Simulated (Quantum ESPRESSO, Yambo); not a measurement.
# MgF2 (Sellaite): Bethe-Salpeter spectra with Yambo, part 2 of 4

Aim: the absorption spectrum of MgF2 (Sellaite) with electron-hole interaction, and what each part of the kernel does.

Quantum ESPRESSO 7.5 and Yambo 5.3.0; PBE and many-body steps on it, plane waves. Known limits of the many-body steps: not at the basis limit; coarse k mesh; bindings not settled in the k mesh.

So far. Step 4 (Screening and self-energy, 4×4×4 mesh, 120 bands …): The gap on the mesh goes from 7.15 eV to 11.12 eV, a correction of +3.96 eV. Step 5 (Excitons): The lowest state lies at 9.488 eV, 1.628 eV under the direct gap.

## 6. Triplet (no exchange term)

Level of this step: Bethe-Salpeter equation on PBE with a scissors shift, plane waves, norm-conserving pseudopotentials (Yambo).

Input file bse4.in:

```
optics
bss
bse
em1s
dipoles
rim_cut
RandQpts= 1000000
RandGvec= 1 RL
Chimod= "HARTREE"
BSKmod= "SEX"
BSEmod= "resonant"
BSSmod= "d"
BSENGexx= 1 RL
BSENGBlk= 6 Ry
% BSEQptR
 1 | 1 |
%
% BSEBands
 13 | 28 |
%
% BEnRange
 0 | 15 | eV
%
% BDmRange
 0.1 | 0.1 | eV
%
BEnSteps= 151
% BLongDir
 1 | 0 | 0 |
%
% BndsRnXs
 1 | 68 |
%
NGsBlkXs= 6 Ry
% LongDrXs
 1 | 1 | 1 |
%
% KfnQP_E
 3.964 | 1.0 | 1.0 |
%
WRbsWF
```

Command:

```sh
$ OMP_NUM_THREADS=1 mpirun -n 4 yambo -F bse4.in -J bse4,bse3_W -C bse4 > bse4.log
```

What it wrote:

```text
 Yambo, version 5.3.0

 [02] CORE Variables Setup
 =========================

  [... cell, symmetries and grids as in the set-up ...]

  [02.05] Energies & Occupations
  ==============================

  [X] === General ===
  [X] Electronic Temperature                        :  0.000000  0.000000 [eV K]
  [X] Bosonic    Temperature                        :  0.000000  0.000000 [eV K]
  [X] Finite Temperature mode                       : no
  [X] El. density                                   :  0.73525E+24 [cm-3]
  [X] Fermi Level                                   :  2.412668 [eV]

  [X] === Gaps and Widths ===
  [X] Conduction Band Min                           :  7.151464 [eV]
  [X] Valence Band Max                              :  0.000000 [eV]
  [X] Filled Bands                                  :  24
  [X] Empty Bands                                   :   25  120
  [X] Direct Gap                                    :  7.151464 [eV]
  [X] Direct Gap localized at k                     :  1
  [X] Indirect Gap                                  :  7.151464 [eV]
  [X] Indirect Gap between kpts                     :  1  1
  [X] Last valence band width                       :  0.845481 [eV]
  [X] 1st conduction band width                     :  6.210616 [eV]

 [03] Transferred momenta grid and indexing
 ==========================================

 IBZ Q-points                                      :  21
 BZ  Q-points                                      :   64

 K/Q-points units:
 rlu = crystal or reduced units; cc = cartesian coordinates; iku = interal k-units

 Q [ 1]         [rlu]:  0.000000  0.000000  0.000000
 Q [ 2]         [rlu]:  0.000000  0.000000  0.250000
 Q [ 3]         [rlu]:  0.000000  0.000000 -0.500000
[...]
[K+QP] === Gaps and Widths ===
  [K+QP] Conduction Band Min                        :  11.11546 [eV]
  [K+QP] Valence Band Max                           :  0.000000 [eV]
  [K+QP] Filled Bands                               :  24
  [K+QP] Empty Bands                                :   25  120
  [K+QP] Direct Gap                                 :  11.11546 [eV]
  [K+QP] Direct Gap localized at k                  :  1
  [K+QP] Indirect Gap                               :  11.11546 [eV]
  [K+QP] Indirect Gap between kpts                  :  1  1
  [K+QP] Last valence band width                    :  0.845481 [eV]
  [K+QP] 1st conduction band width                  :  6.210616 [eV]

  [coarse-grid] Minimum Bare Gap        [ev]:  7.151464
  [coarse-grid] Minimum Gap Correction  [ev]:  3.964000

  Eqp @ K [ 1]
  -70.89477 -70.89383 -37.69037 -37.69036 -37.66130 -37.66130 -37.65808 -37.65499
  -20.66337 -19.83669 -19.83669 -19.77196  -4.05874  -2.47654  -2.08227  -2.08227
  -1.897937 -1.868752 -1.224833 -1.224832 -0.737482 -0.327528 -0.327528  0.000000
[...]
Eqp @ K [ 2]
[...]
Eqp @ K [ 3]
[...]
Eqp @ K [ 8]
[...]
Eqp @ K [ 9]
[...]
[... 54 further rows ...]
   20.83868  21.48369  22.36469  23.53650  24.44075  27.12913  27.98570  28.64963
   30.22485  30.69290  31.17106  31.31612  32.45591  34.12880  34.57340  35.51786

 [06] Dipoles
 ============

  [06.01] Setup: observables and procedures
  =========================================

  [WARNING] [r,Vnl^pseudo] included in position and velocity dipoles.

  [WARNING] In case H contains other non local terms, these are neglected

 [07] Static Dielectric Matrix
 =============================

    [08.01.05.02] Main kernel loop
    ==============================

    [08.01.05.03] Wave-Function Phases
    ==================================

    [BSE] WF phases found       :  69.94048 [o/o]

   [08.01.06] BSE solver(s) @q1
   ============================

   [08.01.07] Diago Solver @q1
   ===========================

 [11] Game Over & Game summary
```

The lowest triplet lies at 9.299 eV; without spin-orbit coupling triplets are dark, so no spectrum is read.

## 7. Field along z

Input file bse5.in:

```
optics
bss
bse
em1s
dipoles
rim_cut
RandQpts= 1000000
RandGvec= 1 RL
Chimod= "HARTREE"
BSKmod= "SEX"
BSEmod= "resonant"
BSSmod= "h"
BSENGexx= 30 Ry
BSENGBlk= 6 Ry
% BSEQptR
 1 | 1 |
%
% BSEBands
 13 | 28 |
%
% BEnRange
 0 | 16 | eV
%
% BDmRange
 0.1 | 0.1 | eV
%
BEnSteps= 161
% BLongDir
 0 | 0 | 1 |
%
% BndsRnXs
 1 | 68 |
%
NGsBlkXs= 6 Ry
% LongDrXs
 1 | 1 | 1 |
%
% KfnQP_E
 3.964 | 1.0 | 1.0 |
%
BSHayTrs= -0.02
```

Command:

```sh
$ OMP_NUM_THREADS=1 mpirun -n 4 yambo -F bse5.in -J bse5,bse3_W -C bse5 > bse5.log
```

What it wrote:

```text
 Yambo, version 5.3.0

 [02] CORE Variables Setup
 =========================

  [... cell, symmetries and grids as in the set-up ...]

  [02.05] Energies & Occupations
  ==============================

  [X] === General ===
  [X] Electronic Temperature                        :  0.000000  0.000000 [eV K]
  [X] Bosonic    Temperature                        :  0.000000  0.000000 [eV K]
  [X] Finite Temperature mode                       : no
  [X] El. density                                   :  0.73525E+24 [cm-3]
  [X] Fermi Level                                   :  2.412668 [eV]

  [X] === Gaps and Widths ===
  [X] Conduction Band Min                           :  7.151464 [eV]
  [X] Valence Band Max                              :  0.000000 [eV]
  [X] Filled Bands                                  :  24
  [X] Empty Bands                                   :   25  120
  [X] Direct Gap                                    :  7.151464 [eV]
  [X] Direct Gap localized at k                     :  1
  [X] Indirect Gap                                  :  7.151464 [eV]
  [X] Indirect Gap between kpts                     :  1  1
  [X] Last valence band width                       :  0.845481 [eV]
  [X] 1st conduction band width                     :  6.210616 [eV]

 [03] Transferred momenta grid and indexing
 ==========================================

 IBZ Q-points                                      :  21
 BZ  Q-points                                      :   64

 K/Q-points units:
 rlu = crystal or reduced units; cc = cartesian coordinates; iku = interal k-units

 Q [ 1]         [rlu]:  0.000000  0.000000  0.000000
 Q [ 2]         [rlu]:  0.000000  0.000000  0.250000
 Q [ 3]         [rlu]:  0.000000  0.000000 -0.500000
[...]
[K+QP] Last valence band width                    :  0.845481 [eV]
  [K+QP] 1st conduction band width                  :  6.210616 [eV]

  [coarse-grid] Minimum Bare Gap        [ev]:  7.151464
  [coarse-grid] Minimum Gap Correction  [ev]:  3.964000

  Eqp @ K [ 1]
  -70.89477 -70.89383 -37.69037 -37.69036 -37.66130 -37.66130 -37.65808 -37.65499
  -20.66337 -19.83669 -19.83669 -19.77196  -4.05874  -2.47654  -2.08227  -2.08227
  -1.897937 -1.868752 -1.224833 -1.224832 -0.737482 -0.327528 -0.327528  0.000000
[...]
Eqp @ K [ 2]
[...]
Eqp @ K [ 3]
[...]
Eqp @ K [ 8]
[...]
Eqp @ K [ 9]
[...]
[... 54 further rows ...]
   20.83868  21.48369  22.36469  23.53650  24.44075  27.12913  27.98570  28.64963
   30.22485  30.69290  31.17106  31.31612  32.45591  34.12880  34.57340  35.51786

 [06] Dipoles
 ============

  [06.01] Setup: observables and procedures
  =========================================

  [WARNING] [r,Vnl^pseudo] included in position and velocity dipoles.

  [WARNING] In case H contains other non local terms, these are neglected

 [07] Static Dielectric Matrix
 =============================

    [08.01.05.02] Main kernel loop
    ==============================

    [08.01.05.03] Wave-Function Phases
    ==================================

    [BSE] WF phases found       :  69.94048 [o/o]

   [08.01.06] BSE solver(s) @q1
   ============================

   [08.01.07] Haydock Solver in the optics basis @q1 using the hermitian scheme
   ============================================================================

   Accuracy (requested)      : -0.020000 [o/o]

   [WARNING] [EPS_extend] Possible inaccuracy in the EPS prolungation

   [WARNING] [EPS_extend] Possible inaccuracy in the EPS prolungation

   [WARNING] [EPS_extend] Possible inaccuracy in the EPS prolungation

[...]
[WARNING] [EPS_extend] Possible inaccuracy in the EPS prolungation

   [WARNING] [EPS_extend] Possible inaccuracy in the EPS prolungation
   Iterations                :   80

 [11] Game Over & Game summary
```

This step gave:

- transitions in the window: 3072
- direct gap of the transition levels: 11.12 eV

## 8. Beyond Tamm-Dancoff

Input file bse6.in:

```
optics
bss
bse
em1s
dipoles
rim_cut
RandQpts= 1000000
RandGvec= 1 RL
Chimod= "HARTREE"
BSKmod= "SEX"
BSEmod= "coupling"
BSSmod= "d"
BSENGexx= 30 Ry
BSENGBlk= 6 Ry
% BSEQptR
 1 | 1 |
%
% BSEBands
 13 | 27 |
%
% BEnRange
 0 | 15 | eV
%
% BDmRange
 0.1 | 0.1 | eV
%
BEnSteps= 151
% BLongDir
 1 | 0 | 0 |
%
% BndsRnXs
 1 | 68 |
%
NGsBlkXs= 6 Ry
% LongDrXs
 1 | 1 | 1 |
%
% KfnQP_E
 3.964 | 1.0 | 1.0 |
%
WRbsWF
```

Command:

```sh
$ OMP_NUM_THREADS=1 mpirun -n 4 yambo -F bse6.in -J bse6,bse3_W -C bse6 > bse6.log
```

What it wrote:

```text
 Yambo, version 5.3.0

 [02] CORE Variables Setup
 =========================

  [... cell, symmetries and grids as in the set-up ...]

  [02.05] Energies & Occupations
  ==============================

  [X] === General ===
  [X] Electronic Temperature                        :  0.000000  0.000000 [eV K]
  [X] Bosonic    Temperature                        :  0.000000  0.000000 [eV K]
  [X] Finite Temperature mode                       : no
  [X] El. density                                   :  0.73525E+24 [cm-3]
[...]
=========================================

  [WARNING] [r,Vnl^pseudo] included in position and velocity dipoles.

  [WARNING] In case H contains other non local terms, these are neglected

 [07] Static Dielectric Matrix
 =============================

    [08.01.05.02] Main kernel loop
    ==============================

    [08.01.05.03] Wave-Function Phases
    ==================================

    [BSE] WF phases found       :  70.00000 [o/o]

   [08.01.06] BSE solver(s) @q1
   ============================

   [08.01.07] Diago Solver @q1
   ===========================

   [WARNING] Parallel non-herm diag not yet implemented. Switching to LK

 [11] Game Over & Game summary
```

Numbers from this step:

```
transitions in the window                                      : 2304
direct gap of the transition levels                            : 11.12 eV
lowest state                                                   : 9.501 eV
first strong exciton (over a fiftieth of the strongest listed) : 9.865 eV
binding of the lowest state below the direct gap               : 1.614 eV
Coulomb term of one mesh cell                                  : 1.324 eV
```

The binding is 1.2 times the screened Coulomb term of one mesh cell (1.32 eV), so it is not shown settled.

The lowest state lies at 9.501 eV, 1.614 eV under the direct gap.

The program warns that the window of bands cuts a degenerate level, which breaks the symmetry of states and spectrum.

## 9. Finite momentum (q 2)

Input file bse7.in:

```
optics
bss
bse
em1s
dipoles
rim_cut
RandQpts= 1000000
RandGvec= 1 RL
Chimod= "HARTREE"
BSKmod= "SEX"
BSEmod= "resonant"
BSSmod= "d"
BSENGexx= 30 Ry
BSENGBlk= 6 Ry
% BSEQptR
 2 | 2 |
%
% BSEBands
 15 | 28 |
%
% BEnRange
 0 | 14 | eV
%
% BDmRange
 0.1 | 0.1 | eV
%
BEnSteps= 141
% BLongDir
 1 | 0 | 0 |
%
% BndsRnXs
 1 | 68 |
%
NGsBlkXs= 6 Ry
% LongDrXs
 1 | 1 | 1 |
%
% KfnQP_E
 3.964 | 1.0 | 1.0 |
%
WRbsWF
```

Command:

```sh
$ OMP_NUM_THREADS=1 mpirun -n 4 yambo -F bse7.in -J bse7,bse3_W -C bse7 > bse7.log
```

What it wrote:

```text
 Yambo, version 5.3.0

 [02] CORE Variables Setup
 =========================

  [... cell, symmetries and grids as in the set-up ...]

  [02.05] Energies & Occupations
  ==============================

  [X] === General ===
  [X] Electronic Temperature                        :  0.000000  0.000000 [eV K]
  [X] Bosonic    Temperature                        :  0.000000  0.000000 [eV K]
  [X] Finite Temperature mode                       : no
  [X] El. density                                   :  0.73525E+24 [cm-3]
[...]
[06] Dipoles
 ============

  [06.01] Setup: observables and procedures
  =========================================

  [WARNING] [r,Vnl^pseudo] included in position and velocity dipoles.

  [WARNING] In case H contains other non local terms, these are neglected

 [07] Static Dielectric Matrix
 =============================

    [08.01.05.02] Main kernel loop
    ==============================

    [08.01.05.03] Wave-Function Phases
    ==================================

    [BSE] WF phases found       :  69.72789 [o/o]

   [08.01.06] BSE solver(s) @q2
   ============================

   [08.01.07] Diago Solver @q2
   ===========================

 [11] Game Over & Game summary
```

This step gave:

```
transitions in the window                                      : 2560
lowest state                                                   : 9.708 eV
first strong exciton (over a fiftieth of the strongest listed) : 10.77 eV
```

The lowest state lies at 9.708 eV.

The ε₂ has structure finer than the step of the table below, so its rows give means over 1 eV, whole bins alone (the curve runs from 0 to 14 eV). Peaks (eV: height): BSE 10.8: 7.17, 11.9: 2.10, 12.6: 1.43; no electron-hole interaction 12.5: 0.357, 13.1: 0.518, 13.5: 0.611.

Longitudinal response along q; broadening 0.1 eV; transition window only; momentum transfer q number 2. Limits: finite bands, cutoff and mesh; coarse k mesh; exciton not shown settled in the k mesh. Table of ε₂ by photon energy; means over each step:

| photon energy (eV) | BSE | no electron-hole interaction |
| --- | --- | --- |
| 1 | 0.00192 | 0.00109 |
| 2 | 0.00232 | 0.00125 |
| 3 | 0.00285 | 0.00144 |
| 4 | 0.00361 | 0.00169 |
| 5 | 0.00474 | 0.00201 |
| 6 | 0.00656 | 0.00244 |
| 7 | 0.00979 | 0.00304 |
| 8 | 0.0166 | 0.00391 |
| 9 | 0.0372 | 0.00528 |
| 10 | 0.246 | 0.00773 |
| 11 | 2.32 | 0.0135 |
| 12 | 0.976 | 0.0970 |
| 13 | 0.856 | 0.362 |

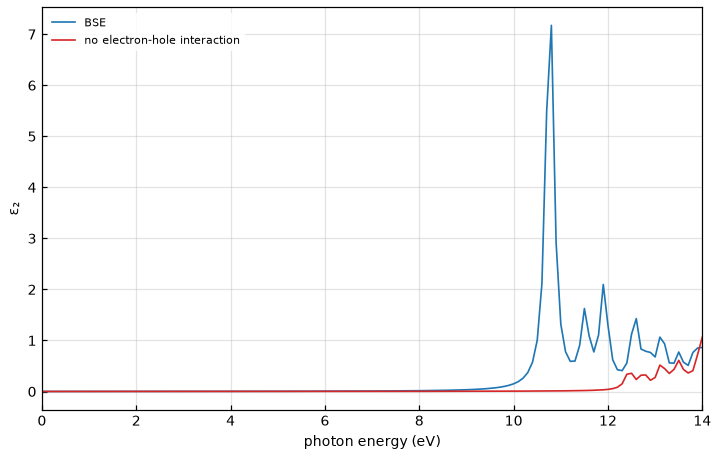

ε₂ against photon energy.

## 10. Finite momentum (q 3)

bse8.in, as its differences from bse7.in of step 9:

```diff
@@ -15,3 +15,3 @@
 % BSEQptR
- 2 | 2 |
+ 3 | 3 |
 %
```

Command:

```sh
$ OMP_NUM_THREADS=1 mpirun -n 4 yambo -F bse8.in -J bse8,bse3_W -C bse8 > bse8.log
```

What it wrote:

```text
 Yambo, version 5.3.0

 [02] CORE Variables Setup
 =========================

  [... cell, symmetries and grids as in the set-up ...]

  [02.05] Energies & Occupations
  ==============================

  [X] === General ===
  [X] Electronic Temperature                        :  0.000000  0.000000 [eV K]
  [X] Bosonic    Temperature                        :  0.000000  0.000000 [eV K]
  [X] Finite Temperature mode                       : no
  [X] El. density                                   :  0.73525E+24 [cm-3]
[...]
[06] Dipoles
 ============

  [06.01] Setup: observables and procedures
  =========================================

  [WARNING] [r,Vnl^pseudo] included in position and velocity dipoles.

  [WARNING] In case H contains other non local terms, these are neglected

 [07] Static Dielectric Matrix
 =============================

    [08.01.05.02] Main kernel loop
    ==============================

    [08.01.05.03] Wave-Function Phases
    ==================================

    [BSE] WF phases found       :  69.72789 [o/o]

   [08.01.06] BSE solver(s) @q3
   ============================

   [08.01.07] Diago Solver @q3
   ===========================

 [11] Game Over & Game summary
```

Numbers from this step:

```
transitions in the window                                      : 2560
lowest state                                                   : 10.17 eV
first strong exciton (over a fiftieth of the strongest listed) : 11.24 eV
```

The lowest state lies at 10.168 eV.

## 11. RPA with local fields (no direct term)

Input file bse9.in:

```
optics
bss
bse
em1s
dipoles
rim_cut
RandQpts= 1000000
RandGvec= 1 RL
Chimod= "HARTREE"
BSKmod= "HARTREE"
BSEmod= "resonant"
BSSmod= "h"
BSENGexx= 30 Ry
BSENGBlk= 6 Ry
% BSEQptR
 1 | 1 |
%
% BSEBands
 13 | 28 |
%
% BEnRange
 0 | 16 | eV
%
% BDmRange
 0.1 | 0.1 | eV
%
BEnSteps= 161
% BLongDir
 1 | 0 | 0 |
%
% BndsRnXs
 1 | 68 |
%
NGsBlkXs= 6 Ry
% LongDrXs
 1 | 1 | 1 |
%
% KfnQP_E
 3.964 | 1.0 | 1.0 |
%
BSHayTrs= -0.02
```

Command:

```sh
$ OMP_NUM_THREADS=1 mpirun -n 4 yambo -F bse9.in -J bse9,bse3_W -C bse9 > bse9.log
```

What it wrote:

```text
 Yambo, version 5.3.0

 [02] CORE Variables Setup
 =========================

  [... cell, symmetries and grids as in the set-up ...]

  [02.05] Energies & Occupations
  ==============================

  [X] === General ===
  [X] Electronic Temperature                        :  0.000000  0.000000 [eV K]
  [X] Bosonic    Temperature                        :  0.000000  0.000000 [eV K]
  [X] Finite Temperature mode                       : no
  [X] El. density                                   :  0.73525E+24 [cm-3]
[...]
=========================

  [08.03] Haydock Solver in the optics basis @q1 using the hermitian scheme
  =========================================================================

  Accuracy (requested)      : -0.020000 [o/o]

  [WARNING] [EPS_extend] Possible inaccuracy in the EPS prolungation

  [WARNING] [EPS_extend] Possible inaccuracy in the EPS prolungation

  [WARNING] [EPS_extend] Possible inaccuracy in the EPS prolungation

  [WARNING] [EPS_extend] Possible inaccuracy in the EPS prolungation

  [WARNING] [EPS_extend] Possible inaccuracy in the EPS prolungation

  [WARNING] [EPS_extend] Possible inaccuracy in the EPS prolungation
  Iterations                :   66

 [11] Game Over & Game summary
```

Numbers from this step:

- transitions in the window: 3072
- direct gap of the transition levels: 11.12 eV

(Part 2 of 4 ends here.)

[Paths, hosts, dates, memory and timing lines, banners, echoed tables and standing remarks are left out of the program output.]

[Logs are printed without paths, hosts, clocks, repeated set-up lines and the standing remarks that a program may print on its own settings, such as how far it seeks lower states.]

[Runs of the session that timed out or met a known fault of the program may be left out.]

[Hosts, paths, dates, database ids (printed as entryN), source tags and the programs' standing remarks are cut or masked in the printed files.]
